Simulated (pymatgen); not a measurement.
# Site occupancy in a powder pattern: Cr for Fe in Ca₂FeWO₆

Ca₂FeWO₆ (space group Imm2, No. 44), a = 5.636 Å, b = 7.847 Å and c = 5.786 Å (computed by DFT). Kinematic patterns for neutrons of 1.622 Å, with 50 % of the Fe atoms replaced at random by Cr. Each pattern is scaled to its strongest line.

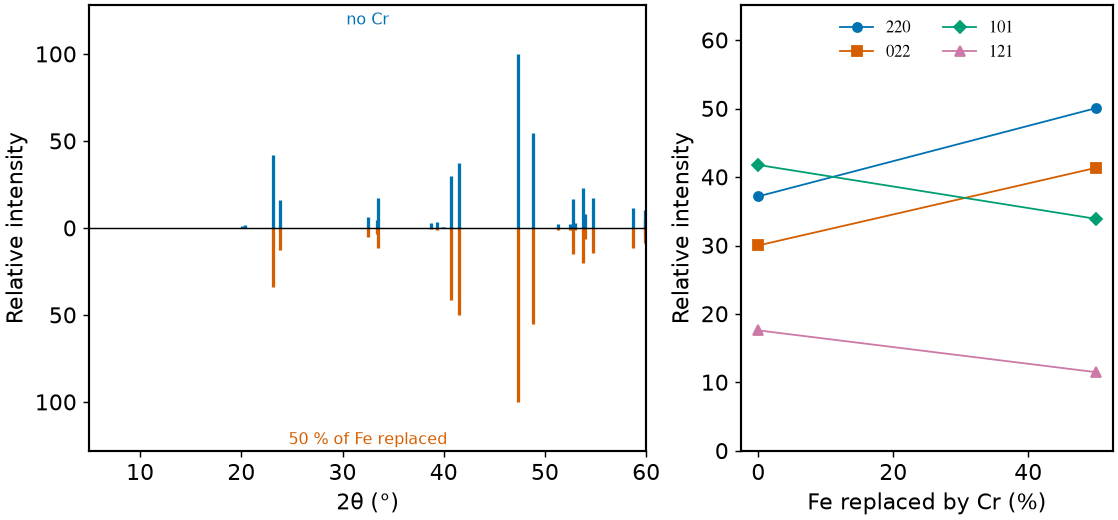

(220) at 41.51° changes most, from 37 % of the strongest line to 50 %. For neutrons Fe has a scattering length of 9.4 fm and Cr one of 3.6 fm, so the site's average goes to 6.5 fm. The cell was kept fixed, so the lines stay where they are; in a real solid solution the lattice constants would change too and shift them. Whether Ca₂FeWO₆ takes this structure at room conditions isn't tested here.

What the underlying runs cost (pymatgen, neutron powder pattern, Ca2FeWO6): 2 runs, 1.3 s each, on 1 thread of Arm Neoverse V2, shared host.
